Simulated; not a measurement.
## Run report: Al4CrGa3N8 (charge +1), single-point calculation

Al4CrGa3N8 (defect cell, 16 atoms in the cell, total charge +1), computed with DFT, PBE, plane waves, PAW, spin-polarised.

The structure derives from a Materials Project entry.

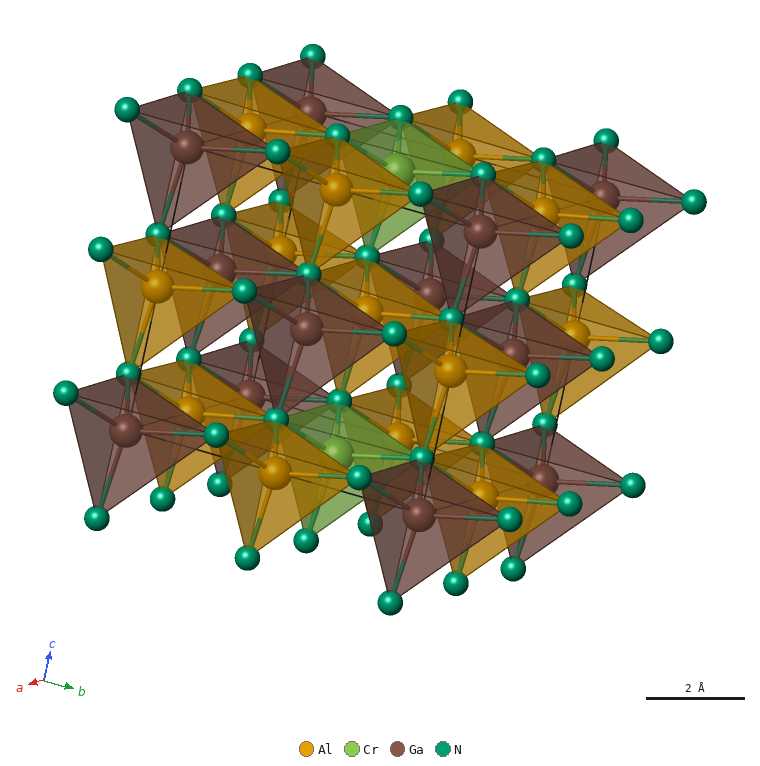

The structure as given in the input (polyhedral view of the cell of the calculation, seen slightly off an axis; polyhedra are completed across the faces of the cell).

## Input file
```yaml
crystal:
  lattice:
    - [3.1682734759, 3.1682734759, -4.4631407588]
    - [-3.1682734759, 3.1682734759, 4.4631407588]
    - [3.1682734759, -3.1682734759, 4.4631407588]
  atoms:
    - { symbol: Al, position: [0.5072254334, 0.5036127167, 0.5036127167] }
    - { symbol: Al, position: [0.4927745666, -0.0036127167, -0.0036127167] }
    - { symbol: Al, position: [0.0, -0.0036127167, 0.5036127167] }
    - { symbol: Al, position: [0.0, 0.5036127167, -0.0036127167] }
    - { symbol: Cr, position: [0.5, 0.5, 0.0], spin: 4.0 }
    - { symbol: Ga, position: [0.5, 0.0, 0.5] }
    - { symbol: Ga, position: [0.0, -0.0051719245, -0.0051719245] }
    - { symbol: Ga, position: [0.0, 0.5051719245, 0.5051719245] }
    - { symbol: "N", position: [0.2575398024, 0.3738085693, 0.6313483717] }
    - { symbol: "N", position: [0.2509163693, 0.8692810885, 0.1201974578] }
    - { symbol: "N", position: [0.7490836307, 0.8692810885, 0.6183647192] }
    - { symbol: "N", position: [0.7424601976, 0.3738085693, 0.1162687669] }
    - { symbol: "N", position: [0.2575398024, 0.3837312331, 0.1261914307] }
    - { symbol: "N", position: [0.2509163693, 0.8816352808, 0.6307189115] }
    - { symbol: "N", position: [0.7424601976, 0.8686516283, 0.1261914307] }
    - { symbol: "N", position: [0.7490836307, 0.3798025422, 0.6307189115] }
  host:
    lattice:
      - [3.1682734759, 0.0, 0.0]
      - [0.0, 3.1682734759, 0.0]
      - [0.0, 0.0, 4.4631407588]
    atoms:
      - { symbol: Al, position: [0.5, 0.5, 0.5] }
      - { symbol: Ga, position: [0.0, 0.0, 0.0] }
      - { symbol: "N", position: [0.5, 0.0, 0.7382749162] }
      - { symbol: "N", position: [0.0, 0.5, 0.2617250838] }
total_charge: 1
basis:
  ecutwfc: "400 eV"
  xc_grid: 2
kpoints:
  mp_grid: { grid: [5, 5, 5], shift: [0.0, 0.0, 0.0] }
hamiltonian:
  xc: pbe
scf:
  occupations: { method: gaussian, width: 0.01 }
output:
  forces: true
  eigenvalues: true
magnetization:
  spin_polarized: true
```

Run on 4 threads of Intel Xeon (Granite Rapids), 16 GiB of memory available, shared host.

Launched with:
```bash
dft run input.yaml --threads 4 --pin off --max-ram 8192MiB --backend cpu --events-out ev --progress --plain --runs-dir out
```

## What the program printed
```
Warning: basis.ecutwfc = 400 eV is below the records' recommended 420 eV, and the density's cutoff is lower with it unless basis.ecutrho_ratio is high enough to keep the records' density cutoff: compare with a run at a higher cutoff
Engine: dft, x86_64-unknown-linux-gnu
Pseudopotentials: kind: paw
Pseudopotential: Al, paw, valence charge 3, recommended cutoff 420 eV (normal), Al.paw
Pseudopotential: Cr, paw, valence charge 14, recommended cutoff 420 eV (normal), Cr.paw
Pseudopotential: Ga, paw, valence charge 13, recommended cutoff 420 eV (normal), Ga.paw
Pseudopotential: N, paw, valence charge 5, recommended cutoff 420 eV (normal), N.paw
Functional definition: PBE
  parameter kappa = 0.804
  parameter beta = 0.06672455060314922
  exchange = pbe_x(kappa = kappa, mu = beta*pi^2/3)
  correlation = pbe_c(beta = beta)
Crystal: 16 atoms, lattice volume = 179.203 Å³
Basis set: ecut = 400 eV, 3287 PW (Γ), exchange–correlation on 90×90×90 points (8 copies of the dense FFT grid, shifted against one another)
Bands: 70, of which v1, the nominal top of the filled ones, is band 52 counted from 1 (51 counted from 0)
Symmetry: 8 space group operations
Space group: I-4m2 (ITA 119), of the structure as read, at distance tolerance 5.6e-5 Å
Magnetic group: BNS 119.315 (UNI 975), of the structure as read, at distance tolerance 5.6e-5 Å
k-points: 18 of 125 (time reversal used)
Non-local potential: Al, projectors of the file, l = 0: 2, l = 1: 2, l = 2: 1
Non-local potential: Cr, projectors of the file, l = 0: 3, l = 1: 2, l = 2: 3, l = 3: 1
Non-local potential: Ga, projectors of the file, l = 0: 2, l = 1: 2, l = 2: 3, l = 3: 1
Non-local potential: N, projectors of the file, l = 0: 2, l = 1: 2, l = 2: 1
PAW form: soft (Blöchl's): semilocal exchange-correlation on the pseudo side does not see the compensation charge
PAW one-centre angular grid: Al, 110 points (default); XC on 64 Gauss nodes
PAW one-centre angular grid: Cr, 590 points (default); XC on 64 Gauss nodes
PAW one-centre angular grid: Ga, 590 points (default); XC on 64 Gauss nodes
PAW one-centre angular grid: N, 110 points (default); XC on 64 Gauss nodes
Initial density: superposition of atomic densities (chi_scale 0.1, normalization cell, long waves kept (reshape's long-wave potential 0.04 eV rms))
Starting moments: Σ|m| = 4 μB on 1 of 16 sites
Initial wavefunctions: pseudopotential atomic-orbital guess
Functional: x = pbe(κ = 0.804, μ = 0.2195149727645171), c = pbe(β = 0.06672455060314922)
SCF iter   1: F=—  HF=-19981.859186 eV  |F-HF|=—  |Δ(HF+E_count)|=         —  Δρ=7.43e-2 (↑7.43e-2 ↓7.17e-2)  dr2=3.06e1  dr2_m=1.74e0  M=2.000 μB ∫|m|=2.348 μB  β_m=0.30  ethr=3.10e-3  ⟨swp⟩=6.1  Hψ=9708  notcnv=0  defer=66
Mixer restart at iter 1: flushing history
preconditioner: auto → Resta (q_TF=auto, 2.492 Å⁻¹)  ε∞=4.2  [insulator: Δε(μ)=0.787 eV  Ē_g=15.170 eV  σ=0.010 eV  W_gap=1.00  n_scr=58 (ndim 8)  ℏωp=27.2 eV  f_vac=0.000  D(μ)=0.00/eV (n_scr^D=0)  ε∞_Penn≈4.2]
spin=Collinear: Resta preconditioning applied to the charge; magnetization (m = ρ↑ − ρ↓) channel mixes plain (no charge-response kernel on spin).
SCF iter   2: F=—  HF=-19974.838582 eV  |F-HF|=—  |Δ(HF+E_count)|=    7.02e0  Δρ=4.27e-2 (↑4.10e-2 ↓4.27e-2)  dr2=8.66e0  dr2_m=8.20e-1  M=2.000 μB ∫|m|=2.371 μB  β_m=0.46  ethr=3.10e-3  ⟨swp⟩=2.3  Hψ=4849  notcnv=0  defer=455
SCF iter   3: F=—  HF=-19972.109292 eV  |F-HF|=—  |Δ(HF+E_count)|=    2.73e0  Δρ=1.66e-2 (↑1.66e-2 ↓1.37e-2)  dr2=7.99e-1  dr2_m=1.29e-1  M=2.000 μB ∫|m|=2.334 μB  β_m=0.62  ethr=3.10e-3  ⟨swp⟩=2.6  Hψ=4671  notcnv=0  defer=439
SCF iter   4: F=—  HF=-19971.958638 eV  |F-HF|=—  |Δ(HF+E_count)|=   1.51e-1  Δρ=5.51e-3 (↑5.51e-3 ↓5.00e-3)  dr2=1.82e-1  dr2_m=7.53e-4  M=2.000 μB ∫|m|=2.333 μB  β_m=0.56  ethr=7.69e-4  ⟨swp⟩=2.1  Hψ=4766  notcnv=0  defer=441
SCF iter   5: F=—  HF=-19971.945499 eV  |F-HF|=—  |Δ(HF+E_count)|=   1.31e-2  Δρ=1.71e-3 (↑1.70e-3 ↓1.71e-3)  dr2=1.26e-2  dr2_m=2.10e-4  M=2.000 μB ∫|m|=2.310 μB  β_m=0.78  ethr=1.75e-4  ⟨swp⟩=2.6  Hψ=4847  notcnv=0  defer=441
SCF iter   6: F=—  HF=-19971.953790 eV  |F-HF|=—  |Δ(HF+E_count)|=   8.29e-3  Δρ=5.96e-4 (↑5.23e-4 ↓5.96e-4)  dr2=2.15e-3  dr2_m=8.71e-6  M=2.000 μB ∫|m|=2.303 μB  β_m=0.71  ethr=1.21e-5  ⟨swp⟩=2.5  Hψ=4400  notcnv=0  defer=441
SCF iter   7: F=—  HF=-19971.953678 eV  |F-HF|=—  |Δ(HF+E_count)|=   1.11e-4  Δρ=1.67e-4 (↑1.67e-4 ↓1.65e-4)  dr2=1.72e-4  dr2_m=8.50e-7  M=2.000 μB ∫|m|=2.301 μB  β_m=0.76  ethr=2.07e-6  ⟨swp⟩=2.0  Hψ=4112  notcnv=0  defer=441
SCF iter   8: F=—  HF=-19971.953731 eV  |F-HF|=—  |Δ(HF+E_count)|=   5.22e-5  Δρ=5.79e-5 (↑5.44e-5 ↓5.79e-5)  dr2=1.67e-5  dr2_m=5.32e-7  M=2.000 μB ∫|m|=2.301 μB  β_m=0.88  ethr=1.66e-7  ⟨swp⟩=2.0  Hψ=4492  notcnv=0  defer=441
SCF iter   9: F=—  HF=-19971.953752 eV  |F-HF|=—  |Δ(HF+E_count)|=   2.11e-5  Δρ=3.12e-5 (↑3.12e-5 ↓2.95e-5)  dr2=4.70e-6  dr2_m=3.65e-8  M=2.000 μB ∫|m|=2.300 μB  β_m=0.71  ethr=1.60e-8  ⟨swp⟩=2.0  Hψ=4248  notcnv=0  defer=441
SCF iter  10: F=—  HF=-19971.953748 eV  |F-HF|=—  |Δ(HF+E_count)|=   3.63e-6  Δρ=7.69e-6 (↑6.76e-6 ↓7.69e-6)  dr2=3.56e-7  dr2_m=5.63e-9  M=2.000 μB ∫|m|=2.300 μB  β_m=0.82  ethr=4.52e-9  ⟨swp⟩=2.0  Hψ=4228  notcnv=0  defer=441
SCF iter  11: F=—  HF=-19971.953748 eV  |F-HF|=—  |Δ(HF+E_count)|=   9.36e-8  Δρ=1.33e-6 (↑1.33e-6 ↓1.28e-6)  dr2=9.03e-9  dr2_m=9.76e-11  M=2.000 μB ∫|m|=2.300 μB  β_m=0.91  ethr=3.42e-10  ⟨swp⟩=2.0  Hψ=3842  notcnv=0  defer=441
SCF iter  12: F=-19971.953748 eV  HF=-19971.953748 eV  |F-HF|=9.96e-9  |Δ(HF+E_count)|=   8.91e-9  Δρ=1.22e-6 (↑1.22e-6 ↓1.07e-6)  dr2=1.15e-8  dr2_m=1.99e-11  M=2.000 μB ∫|m|=2.300 μB  ethr=8.68e-12  ⟨swp⟩=11.2  Hψ=12689  notcnv=0
SCF 1 converged in 12 iterations: F = -19971.953748 eV  dr2 = 1.15e-8
  greatest PAW one-centre occupation: 1.000 electrons in one spin orbital (limit 2), on the Cr atom at site 4 (counted from 0), in its partial waves of l = 0
```

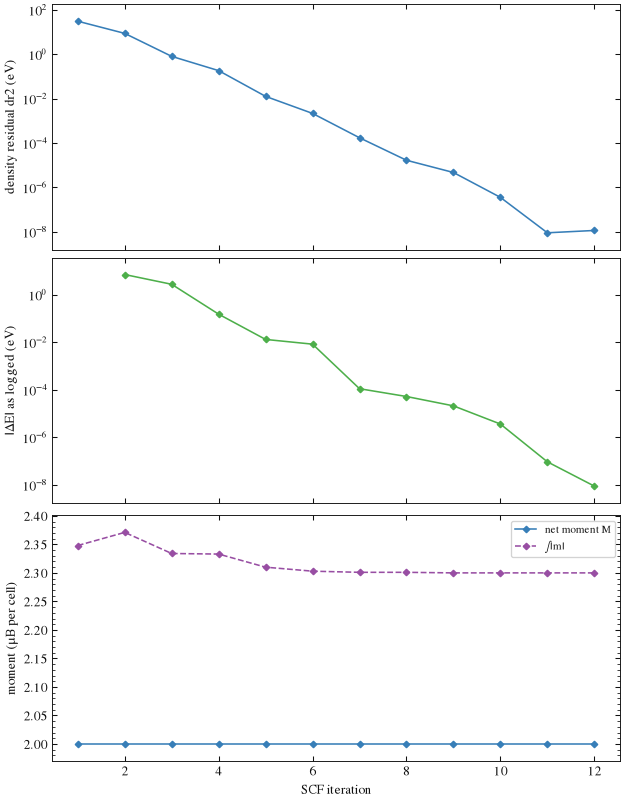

Convergence of the self-consistent field: density residual dr2, size of the energy change and magnetic moment against the SCF iteration. The residual falls almost steadily, with no more than small rises. The net moment stays at 2.0 μB per cell.

```
SCF converged after 12 iterations
Magnetization: 2.0000 μB (53.0000 up, 51.0000 down)
Absolute magnetization: 2.3011 μB (∫|ρ↑−ρ↓|, with the PAW one-centre terms)
Spin contamination: 0.0300 ħ² per cell (⟨S²⟩ above its minimum at these occupations)
Per-site moments (μB) at R_I (Å): [(0.004100540133525607, 0.7796110601369463), (0.0041005401335256755, 0.7796110601369461), (0.004100540133525583, 0.7796110601369465), (0.004100540133525687, 0.779611060136946), (1.588873580090619, 0.7858342513018339), (4.504617048615035e-5, 0.8096595452957551), (0.0060349987504882295, 0.802396382352298), (0.006034998750488256, 0.8023963823522983), (-0.017707602839364595, 0.785834251301834), (0.0037427516386470947, 0.779611060136946), (0.0037427516386471546, 0.7796110601369464), (-0.017707602839364678, 0.785834251301834), (-0.01770760283936462, 0.785834251301834), (0.0037427516386471554, 0.7796110601369465), (-0.017707602839364605, 0.7858342513018339), (0.0037427516386470258, 0.7796110601369461)]
Free energy (F): -19971.953748 eV
Harris-Foulkes:  -19971.953748 eV  (|F-HF|=9.96e-9)
Internal energy: -19971.953748 eV  (E = F + TS)
E sigma→0 (E₀):  -19971.953748 eV
Fermi energy:    9.663791 eV
--- Per-component energies (eV) ---
  E_band       = -268.484904
  E_kinetic    = 1823.822781
  E_local      = -9895.165646  (includes V_loc(G=0)·N_el)
  E_nonlocal   = 1765.216920
  E_hartree    = 4383.978695
  E_xc         = -978.749311
  E_vxc        = -1069.456291  (∫ρ·V_xc dr)
  E_paw        = -10061.470834  (= ΣΔE_a)
  E_vpaw       = -1660.859309  (= ΣTr[D̂ρ^β])
  E_aug_tail   = 0.001271  (compensation charges beyond the density's cutoff)
  E_ewald      = -7009.587625
  E_smearing   = -0.000000  (= −TS)
  E_closure    = 0.000000  (closes the sum)
  E_deformation_potential = 17.335148  (in the stress; not in F)
  Σ components = -19971.953748   (vs F -19971.953748, Δ=0.00e0)
--- Forces (eV/Å), atoms counted from 1 ---
  atom   1  Al     0.00327277     0.00327277     0.00000000
  atom   2  Al    -0.00327277    -0.00327277     0.00000000
  atom   3  Al     0.00327277    -0.00327277     0.00000000
  atom   4  Al    -0.00327277     0.00327277     0.00000000
  atom   5  Cr     0.00000000     0.00000000     0.00000000
  atom   6  Ga     0.00000000    -0.00000000     0.00000000
  atom   7  Ga     0.00000000     0.00000000     0.01083131
  atom   8  Ga     0.00000000    -0.00000000    -0.01083131
  atom   9  N     -0.00000027    -0.00000000     0.00651164
  atom  10  N      0.00316145     0.00000000    -0.00572049
  atom  11  N     -0.00316145    -0.00000000    -0.00572049
  atom  12  N      0.00000027     0.00000000     0.00651164
  atom  13  N     -0.00000000    -0.00000027    -0.00651164
  atom  14  N     -0.00000000     0.00316145     0.00572049
  atom  15  N     -0.00000000     0.00000027    -0.00651164
  atom  16  N     -0.00000000    -0.00316145     0.00572049
  max |Σ_I F_I| component: 1.78e-16 eV/Å
--- Band table (eV; the first three rows and the last of 36) ---
  k-point 0 ↑: bands = ["-63.7443", "-35.0936", "-35.0936", "-35.0771", "-6.8666", "-5.8463", "-5.8463", "-5.6409", "-5.6209", "-5.4442", "-5.4442", "-5.2833", "-4.6278", "-4.6265", "-4.6029", "-4.5853", "-4.5454", "-4.5454", "-4.2928", "-4.2799", "-4.1900", "-3.9509", "-3.9509", "-3.9156", "-3.4051", "-3.2358", "-3.2358", "1.7858", "2.0424", "2.3894", "2.3894", "2.4583", "3.1119", "3.9016", "5.6185", "5.6185", "5.7209", "6.0282", "6.0282", "6.0347", "6.4743", "6.4743", "6.5440", "6.6019", "6.7895", "7.2972", "7.4653", "7.4653", "8.0400", "8.1261", "8.1261", "8.9264", "9.0125", "10.4878", "10.8621", "10.8621", "11.1493", "12.6274", "12.6274", "12.8682", "13.4519", "13.9828", "14.9035", "14.9035", "15.6246", "16.8752", "17.3508", "17.5657", "17.5782", "17.5782"]
  k-point 1 ↑: bands = ["-63.7443", "-35.0936", "-35.0936", "-35.0771", "-6.7475", "-5.8854", "-5.8202", "-5.6468", "-5.6204", "-5.4695", "-5.4551", "-5.3000", "-4.6250", "-4.6228", "-4.6059", "-4.5880", "-4.5458", "-4.5425", "-4.2991", "-4.2834", "-4.2325", "-4.0183", "-3.9564", "-3.9246", "-3.4497", "-3.3275", "-3.2602", "2.0169", "2.3048", "2.5746", "2.6453", "2.7571", "3.2629", "3.9581", "5.4616", "5.4703", "5.6370", "5.8264", "5.8857", "6.1177", "6.1420", "6.3563", "6.4541", "6.6048", "6.7358", "7.1243", "7.2487", "7.3071", "7.3767", "8.0054", "8.0554", "8.9233", "8.9783", "10.3832", "10.7792", "10.9437", "11.8774", "12.9378", "12.9424", "13.1671", "13.7259", "14.4188", "15.0277", "15.3387", "15.9090", "16.7200", "16.8801", "16.9221", "17.4241", "17.6298"]
  k-point 2 ↑: bands = ["-63.7443", "-35.0936", "-35.0936", "-35.0771", "-6.4376", "-6.0736", "-5.7663", "-5.6477", "-5.6158", "-5.5220", "-5.4773", "-5.3405", "-4.6228", "-4.6128", "-4.6109", "-4.5962", "-4.5464", "-4.5136", "-4.3884", "-4.3069", "-4.2893", "-4.0807", "-3.9652", "-3.9221", "-3.5052", "-3.4512", "-3.2987", "2.4822", "2.7722", "2.9305", "3.0330", "3.4267", "3.7219", "4.0091", "5.0342", "5.1481", "5.1484", "5.6813", "5.7501", "5.7512", "5.9297", "5.9651", "6.2489", "6.4328", "6.5979", "6.7240", "6.9034", "7.0763", "7.2219", "7.8806", "7.9290", "8.9371", "8.9703", "10.0103", "10.8421", "10.9915", "12.9261", "13.5653", "13.7045", "13.8018", "13.8927", "14.8660", "15.0964", "15.1531", "16.0791", "16.2930", "16.7710", "17.0778", "17.9258", "17.9667"]
  k-point 17 ↓: bands = ["-61.7207", "-33.1165", "-33.1165", "-33.1120", "-6.3255", "-5.8151", "-5.8151", "-5.7868", "-5.6618", "-5.4651", "-5.4651", "-5.4415", "-4.6254", "-4.6184", "-4.6013", "-4.5815", "-4.5442", "-4.5442", "-4.3813", "-4.3134", "-4.2789", "-4.0333", "-4.0333", "-3.9544", "-3.9490", "-3.2289", "-3.2289", "3.0338", "3.0794", "3.4730", "3.4730", "3.6834", "3.8795", "4.3467", "4.9129", "4.9960", "5.4083", "5.4516", "5.4516", "5.6785", "5.6785", "5.9531", "6.1006", "6.3846", "6.3846", "6.8476", "6.8476", "7.0190", "7.3323", "7.6637", "7.6637", "10.7408", "10.8907", "11.3685", "11.4628", "11.4628", "13.4549", "13.6365", "14.7003", "14.7003", "14.8982", "15.6085", "15.8508", "15.8508", "16.3941", "16.4181", "16.4181", "16.4456", "17.3429", "17.8288"]
```

## Results in brief

```csv
quantity,value
outcome,converged
electrons treated,104
free energy,−19971.9537 eV
Fermi energy,9.664 eV
gap on the k-point mesh,0.69 eV
net moment of the cell,2.00 μB
integrated absolute moment,2.30 μB
largest force (length of the vector),0.011 eV/Å
wall time,12 s (CPU time 42 s)
peak memory,0.86 GiB
```

## Notes

Settings chosen away from the usual ones: basis.ecutwfc set to 400 eV (from 420). These settings are looser than, or depart from, a standard set-up, so the numbers are not reference values for this system. The program warns: the cutoff is below the recommended one. Semilocal DFT without U tends to delocalise the d electrons of such compounds and to underestimate the gap.
